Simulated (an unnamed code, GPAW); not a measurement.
# Muon sites in Al2O3

Aim: the sites at which an implanted muon comes to rest in Al2O3, and what a muon-spin experiment would see there. The muon is a hydrogen atom in the runs.

Main program and level: unnamed code; DFT, PBE, plane-wave PAW, PAW set soft_1, spin-polarised where the cell is neutral, scalar-relativistic.

## Step 1: Starting point

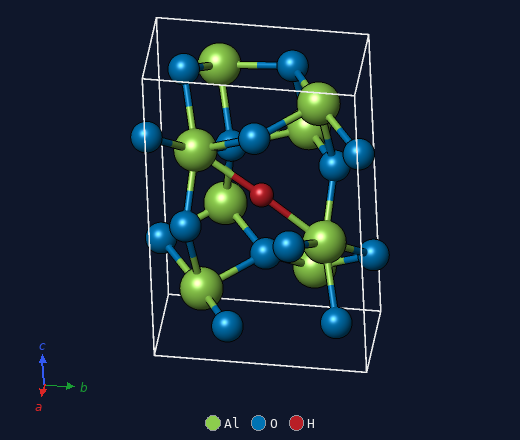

Start, viewed slightly off an axis; aluminium green, oxygen blue, hydrogen red. Some periodic images of atoms are drawn too.

The cell holds 21 atoms: 8 Al, 12 O and 1 H. Its edges and angles: a = 4.760 Å, b = 5.130 Å, c = 6.999 Å, α = 95.8°, β = 90.0°, γ = 90.0°. It derives from Al2O3 (Corundum). Nearest the centre at fractional (-0.011, 0.007, 0.002): H21 at 0.00 Å, Al2 at 1.90 Å, O17 at 1.93 Å, Al6 at 1.94 Å, O13 at 1.94 Å, O16 at 1.96 Å, O10 at 1.99 Å, O19 at 2.01 Å. The cell carries charge +1.

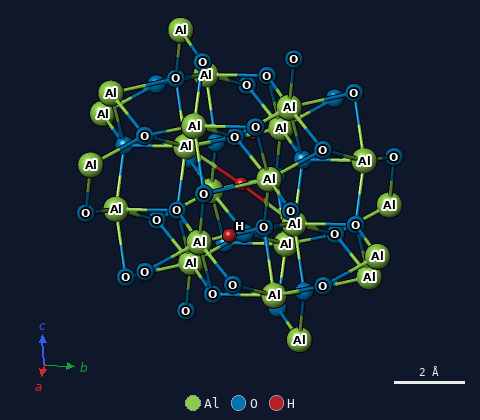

The atoms within 5 Å of the centre. Bonds to atoms that aren't drawn are left out.

## Step 2: Start at (-0.011, 0.007, 0.002), cell charge +1

The muon is put into a void, 1.90 Å from the nearest atom. The cell has one electron fewer, as for a bare positive muon.

input.yaml

```yaml
crystal:
  lattice:
    - [-2.38025, -4.12271393, 0.0]
    - [2.38025, -1.37423798, -4.33186667]
    - [4.7605, -2.74847596, 4.33186667]
  atoms:
    - { symbol: Al, position: [0.5, 0.79568, 0.35216] }
    - { symbol: Al, position: [0.0, 0.29568, 0.85216] }
    - { symbol: Al, position: [0.5, 0.20432, 0.14784] }
    - { symbol: Al, position: [0.0, 0.70432, 0.64784] }
    - { symbol: Al, position: [0.5, 0.20432, 0.64784] }
    - { symbol: Al, position: [0.0, 0.70432, 0.14784] }
    - { symbol: Al, position: [0.5, 0.79568, 0.85216] }
    - { symbol: Al, position: [0.0, 0.29568, 0.35216] }
    - { symbol: O, position: [0.69332, 0.5, 0.75] }
    - { symbol: O, position: [0.19332, 0.0, 0.25] }
    - { symbol: O, position: [0.15334, 0.65334, 0.90334] }
    - { symbol: O, position: [0.65334, 0.15334, 0.40334] }
    - { symbol: O, position: [0.65334, 0.84666, 0.09666] }
    - { symbol: O, position: [0.15334, 0.34666, 0.59666] }
    - { symbol: O, position: [0.30668, 0.5, 0.25] }
    - { symbol: O, position: [0.80668, 0.0, 0.75] }
    - { symbol: O, position: [0.84666, 0.34666, 0.09666] }
    - { symbol: O, position: [0.34666, 0.84666, 0.59666] }
    - { symbol: O, position: [0.34666, 0.15334, 0.90334] }
    - { symbol: O, position: [0.84666, 0.65334, 0.40334] }
    - { symbol: H, position: [-0.01071, 0.00651, 0.00189] }
total_charge: 1
kpoints:
  mp_grid: { grid: [2, 2, 2] }
scf:
  lower_state_search: "off"
  occupations: { method: fermi_dirac, width: 0.02 }
hamiltonian:
  xc: pbe
  pseudopotentials: { kind: paw, paw: { folder: soft_1 } }
output:
  forces: true
# [... lines on directions and stored grids left out ...]
relax:
  f_tol: 0.03
  max_steps: 35
```

On the command line:

```console
dft run input.yaml --threads 4 --pin off --max-ram 8192MiB --backend cpu --events-out ev --progress --plain --runs-dir out
```

Numbers of over 12 decimals in the logs are rounded to 6 here.

The log of the run:

```text
Engine: dft, aarch64-unknown-linux-gnu
Pseudopotentials: kind: paw
Pseudopotential: Al, paw, valence charge 3, recommended cutoff 420 eV (normal), soft_1/Al.paw
Pseudopotential: O, paw, valence charge 6, recommended cutoff 420 eV (normal), soft_1/O.paw
Pseudopotential: H, paw, valence charge 1, recommended cutoff 420 eV (normal), soft_1/H.paw
Functional definition: PBE
  parameter kappa = 0.804
  parameter beta = 0.066725
  exchange = pbe_x(kappa = kappa, mu = beta*pi^2/3)
  correlation = pbe_c(beta = beta)
Crystal: 21 atoms, lattice volume = 170.036 Å³
Basis set: ecut = 420 eV, 3329 PW (Γ), exchange–correlation on 64×72×96 points (8 copies of the dense FFT grid, shifted against one another)
Bands: 69, of which v1, the nominal top of the filled ones, is band 48 counted from 1 (47 counted from 0)
Symmetry: 1 space group operations
Space group: P1 (ITA 1), of the structure as read, at distance tolerance 5.5e-5 Å
k-points: 8
Non-local potential: Al, projectors of the file, l = 0: 2, l = 1: 2, l = 2: 1
Non-local potential: O, projectors of the file, l = 0: 2, l = 1: 2, l = 2: 1
Non-local potential: H, projectors of the file, l = 0: 2, l = 1: 1
PAW form: soft (Blöchl's): semilocal exchange-correlation on the pseudo side does not see the compensation charge
PAW one-centre angular grid: Al, 110 points (default); XC on 64 Gauss nodes
PAW one-centre angular grid: O, 110 points (default); XC on 64 Gauss nodes
PAW one-centre angular grid: H, 110 points (default); XC on 64 Gauss nodes
Initial density: superposition of atomic densities (chi_scale 0.1, normalization cell, long waves kept (reshape's long-wave potential 0.06 eV rms))
Initial wavefunctions: pseudopotential atomic-orbital guess
Functional: x = pbe(κ = 0.804, μ = 0.219515), c = pbe(β = 0.066725)
SCF iter   1: F=—  HF=-11172.015519 eV  |F-HF|=—  |Δ(HF+E_count)|=         —  Δρ=1.54e-1  dr2=3.70e1  ethr=3.10e-3  ⟨swp⟩=6.5  Hψ=2410  notcnv=0  defer=49
preconditioner: auto → Resta (q_TF=auto, 2.480 Å⁻¹)  ε∞=3.3  [insulator: Δε(μ)=4.370 eV  Ē_g=18.465 eV  σ=0.020 eV  W_gap=1.00  n_scr=42 (ndim 8)  ℏωp=27.9 eV  f_vac=0.000  D(μ)=0.00/eV (n_scr^D=0)  ε∞_Penn≈3.3]
SCF iter   2: F=—  HF=-11161.900621 eV  |F-HF|=—  |Δ(HF+E_count)|=    1.01e1  Δρ=4.52e-2  dr2=1.64e0  ethr=3.10e-3  ⟨swp⟩=3.2  Hψ=1140  notcnv=0  defer=111
SCF iter   3: F=—  HF=-11161.674982 eV  |F-HF|=—  |Δ(HF+E_count)|=   2.26e-1  Δρ=2.42e-2  dr2=5.06e-1  ethr=1.71e-3  ⟨swp⟩=2.0  Hψ=683  notcnv=0  defer=111
SCF iter   4: F=—  HF=-11161.660077 eV  |F-HF|=—  |Δ(HF+E_count)|=   1.49e-2  Δρ=1.82e-3  dr2=4.00e-3  ethr=5.27e-4  ⟨swp⟩=3.1  Hψ=840  notcnv=0  defer=111
SCF iter   5: F=—  HF=-11161.662623 eV  |F-HF|=—  |Δ(HF+E_count)|=   2.55e-3  Δρ=6.65e-4  dr2=5.45e-4  ethr=4.17e-6  ⟨swp⟩=2.0  Hψ=903  notcnv=0  defer=111
[...]
relax step  16: F+E_penalty+E_count = -11164.20588551 eV  Δ(F+E_penalty+E_count) = -1.828e-7 eV  max|allowed force component| = 2.957e-2 eV/Å  Δτ_max = 0.0000 Å  (3 SCF iters, accepted)
NSCF: frozen V_eff on 8 k-points
[...]
SCF converged after 3 iterations
Free energy (F): -11164.205886 eV
Harris-Foulkes:  -11164.205886 eV  (|F-HF|=6.14e-9)
Internal energy: -11164.205886 eV  (E = F + TS)
E sigma→0 (E₀):  -11164.205886 eV
Fermi energy:    10.820787 eV
[...]
--- Forces (eV/Å), atoms counted from 1 ---
  atom   1  Al     0.00448409     0.00159240     0.00894417
  atom   2  Al    -0.00386289     0.00172118     0.00912303
  atom   3  Al     0.00279562     0.00303011    -0.01743813
  atom   4  Al     0.00400141     0.00209655     0.00350357
  atom   5  Al     0.00502866    -0.00233234     0.01191577
  atom   6  Al    -0.00171818    -0.00527898    -0.02055017
  atom   7  Al     0.00497016     0.00012773    -0.00260780
  atom   8  Al     0.00522461    -0.00861103    -0.00009839
[...]
atom  18  O      0.00124479    -0.00077382    -0.00128725
  atom  19  O      0.00153350     0.00115119     0.00236501
  atom  20  O     -0.00461817     0.00525191     0.00133360
  atom  21  H      0.00662311    -0.01125536    -0.00322106
  max |Σ_I F_I| component: 2.78e-5 eV/Å
--- Band table (eV; the first three rows and the last of 8) ---
  k-point 0: bands = [... 44 lower, 7.4871, 7.7192, 7.7662, 7.8309, 13.8096, 16.7858, 16.9937, 17.3993, ... 17 higher]
  k-point 1: bands = [... 44 lower, 7.4242, 7.4815, 7.6692, 7.7345, 15.0164, 15.5800, 17.1909, 17.6524, ... 17 higher]
  k-point 2: bands = [... 44 lower, 7.2141, 7.3253, 7.4504, 7.5477, 15.9009, 16.2669, 17.1130, 17.6891, ... 17 higher]
  k-point 7: bands = [... 44 lower, 7.2023, 7.2208, 7.3132, 7.3924, 16.4304, 17.3442, 17.5016, 17.6300, ... 17 higher]
--- Relaxed structure (16 steps of the walk, 16 accepted, 0 SCFs on fresh bases) ---
  F+E_penalty+E_count = -11164.20588551 eV   max|allowed force component| = 2.957e-2 eV/Å
  atoms:
    - { symbol: Al, position: [0.508939, 0.802281, 0.363499] }
    - { symbol: Al, position: [0.010368, 0.300673, 0.844175] }
    - { symbol: Al, position: [0.490165, 0.219648, 0.149870] }
    - { symbol: Al, position: [0.00229172, 0.706337, 0.644452] }
    - { symbol: Al, position: [0.507669, 0.210782, 0.648051] }
    - { symbol: Al, position: [0.027480, 0.684800, 0.152482] }
    - { symbol: Al, position: [0.497200, 0.795188, 0.838111] }
    - { symbol: Al, position: [0.00261651, 0.287159, 0.357103] }
    - { symbol: O, position: [0.701286, 0.503891, 0.745785] }
    - { symbol: O, position: [0.206553, -0.00188403, 0.246300] }
    - { symbol: O, position: [0.163119, 0.651335, 0.904359] }
    - { symbol: O, position: [0.657151, 0.148851, 0.399063] }
    - { symbol: O, position: [0.689119, 0.850510, 0.079570] }
    - { symbol: O, position: [0.161741, 0.350356, 0.594768] }
    - { symbol: O, position: [0.321691, 0.509810, 0.252960] }
    - { symbol: O, position: [0.813033, 0.00323508, 0.746099] }
    - { symbol: O, position: [0.855498, 0.333592, 0.094171] }
    - { symbol: O, position: [0.347392, 0.851770, 0.597452] }
    - { symbol: O, position: [0.354877, 0.154087, 0.903502] }
    - { symbol: O, position: [0.853442, 0.650892, 0.397122] }
    - { symbol: H, position: [-0.182340, -0.00680429, 0.042993] }
```

Elapsed: 25 s, on 4 threads of Arm Neoverse V1, shared host; peak memory 0.61 GiB.

Relaxation path:

| step | energy less that of the first step (eV) | largest force component (eV/Å) |
| --- | --- | --- |
| 1 | 0.0000 | 2.3758 |
| 2 | -0.3681 | 1.3352 |
| 3 | -0.7546 | 1.3284 |
| 4 | -1.1950 | 1.7720 |
| 5 | -1.7029 | 1.5241 |
| 6 | -2.1624 | 0.7164 |
| 7 | -2.3105 | 0.1620 |
| 8 | -2.3154 | 0.0961 |
| 9 | -2.3185 | 0.1380 |
| 10 | -2.3288 | 0.2758 |
| 11 | -2.3623 | 0.3999 |
| 12 | -2.4563 | 0.4615 |
| 13 | -2.4897 | 0.9366 |
| 14 | -2.5366 | 0.1830 |
| 15 | -2.5432 | 0.0296 |
| 16 | -2.5432 | 0.0296 |

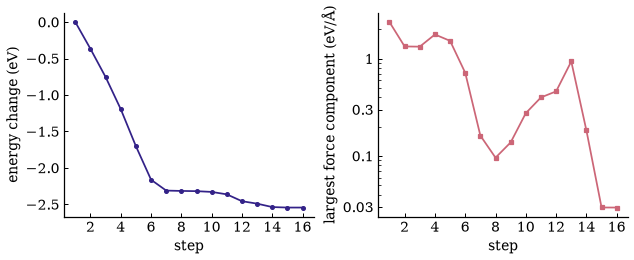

Energy and largest force along the relaxation.

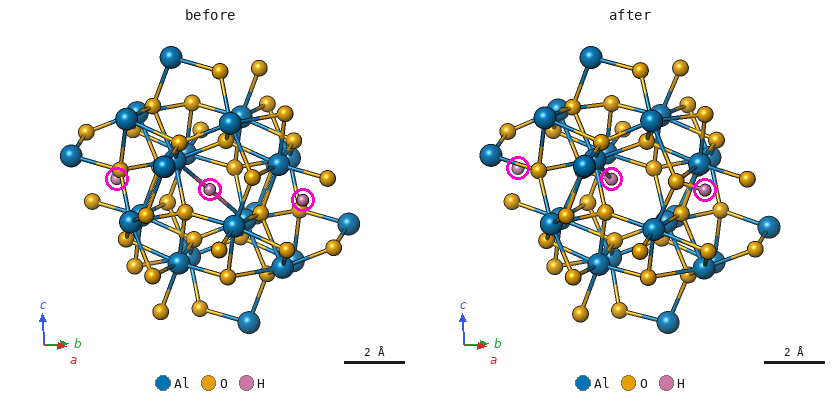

Before and after: the atoms that start within 5 Å of the centre. H21, which moves most, is ringed if it is among them. Bonds to atoms that aren't drawn are left out.

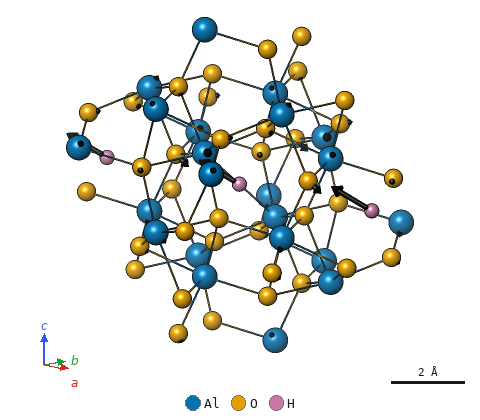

Displacements in the relaxation near the centre, exaggerated; the longest in the cell stands for 0.87 Å. Bonds to atoms that aren't drawn are left out.

The atoms that moved most (Å):

| atom | dx | dy | dz | length |
| --- | --- | --- | --- | --- |
| H21 | 0.573 | 0.613 | 0.236 | 0.871 |
| O13 | -0.157 | -0.106 | -0.091 | 0.210 |
| Al6 | -0.090 | -0.099 | 0.105 | 0.170 |
| Al7 | -0.061 | 0.051 | -0.059 | 0.099 |
| Al1 | 0.048 | -0.077 | 0.021 | 0.093 |
| Al3 | 0.070 | 0.014 | -0.058 | 0.091 |
| O15 | 0.002 | -0.084 | -0.030 | 0.089 |
| Al2 | -0.051 | -0.028 | -0.056 | 0.081 |

The relaxed structure:

```xyz
21
Lattice="-2.3803 -4.1227 0.0000 2.3803 -1.3742 -4.3319 4.7605 -2.7485 4.3319" Properties=species:S:1:pos:R:3 pbc="T T T"
Al    2.4287   -4.1998   -1.9007
Al    4.7097   -2.7761    2.3544
Al    0.0696   -2.7346   -0.3023
Al    4.7437   -2.7514   -0.2681
Al    2.3784   -4.1638    1.8942
Al    2.2905   -1.4735   -2.3059
Al    4.6991   -5.4461    0.1859
Al    2.3773   -1.3869    0.3030
O     3.0805   -5.6334    1.0479
O     0.6764   -1.5259    1.0751
O     5.4673   -4.0532    1.0961
O     0.6899   -4.0106    1.0839
O     0.7629   -4.2285   -3.3396
O     3.2803   -2.7830    1.0588
O     1.6520   -2.7221   -1.1126
O     1.6243   -5.4070    3.2180
O    -0.7940   -4.2442   -1.0371
O     4.0447   -4.2448   -1.1017
O     3.8232   -4.1581    3.2464
O     1.4084   -5.5045   -1.0993
H     0.6225    0.6429    0.2157
```

Nearest to the muon at the end: O 1.01 Å, O 1.76 Å, Al 2.04 Å, Al 2.08 Å, O 2.08 Å, Al 2.26 Å. The second moment of the nuclear dipoles gives a zero-field width Δ of 0.337 μs⁻¹.

(Continued in part 2 of 3.)

[Logs are printed without paths, hosts, clocks, repeated set-up lines and the standing remarks that a program may print on its own settings, such as how far it seeks lower states.]

[Hosts, paths, dates, database ids (printed as entryN), source tags and the programs' standing remarks are cut or masked in the printed files.]
